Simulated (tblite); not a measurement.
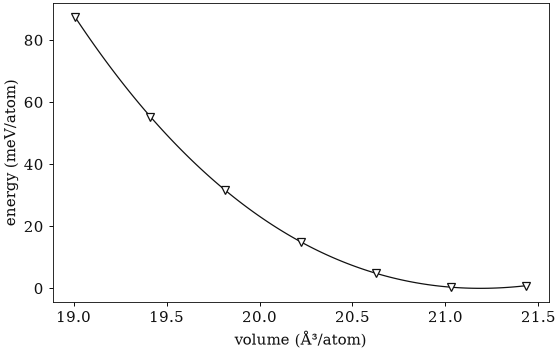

Method: tight-binding or semiempirical theory, no spin polarisation; energies at scaled volumes of the given cell, shape and fractions fixed, counted from the fit's minimum, third-order Birch-Murnaghan fit (tblite 0.8.0). Level: GFN1-xTB.

- k mesh: 1×1×1
- occupations: Fermi–Dirac
- smearing width: 0.05 eV
- potentials: the method's own minimal valence basis
- program settings: supercell 2,2,4

Cell as given: a = 6.864 Å, b = 6.864 Å, c = 6.864 Å, α = 145.92°, β = 145.92°, γ = 48.97°; 5 atoms.

**Figure.** Energy against volume for KP₂Ru₂, space group I4/mmm (No. 139).

A third-order Birch–Murnaghan fit gives V0 = 21.19 Å³/atom, B0 = 98.3 GPa and B′ = 5.6. The energy is 87.41 meV/atom at volume 19.01 Å³/atom and 0.86 meV/atom at 21.43 Å³/atom; the lowest computed point is at volume 21.03 Å³/atom (0.37 meV/atom), and no other minimum shows.

Caveats: gamma point supercell; shape and atomic fractions are frozen while scaling, which makes layered, chain and framework solids too stiff.

Run times: 8 timed runs behind this took 6.8 to 50 s of wall time each (median 7.2 s), on one thread of Arm Neoverse V1. The hosts were shared with other jobs, which can slow a run.
